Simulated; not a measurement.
# Which axis? Three views of BaO

BaO (space group P6₃/mmc, No. 194), with a = 4.448 Å and c = 5.461 Å. Cell and atoms were relaxed with LDA.

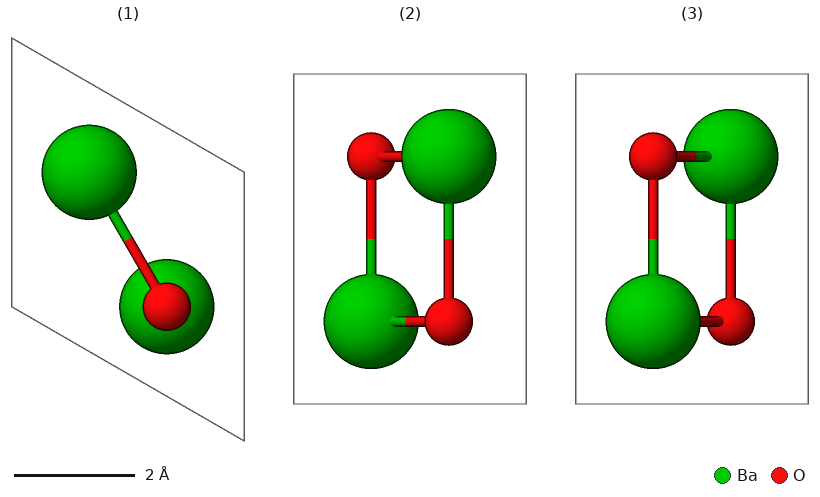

**Which panel looks down c?** Panel (1). Down c the outline of a hexagonal cell is a rhombus with angles of 60° and 120°, 4.45 Å on a side. The other two show rectangles of 3.85 by 5.46 Å, since a and b make an angle of 120° and so one of them is seen foreshortened.

Atoms that lie behind one another merge in such a view: the 4 balls drawn show at 4 places down a, 4 places down b and 2 places down c.

This is not the usual form of BaO, which has the space group Fm3̄m.

The run (cell relaxation, LDA, BaO, 4 atoms, k-mesh 9×9×4, cutoff 420 eV) took 34 s on 4 threads of Arm Neoverse V1, shared host.
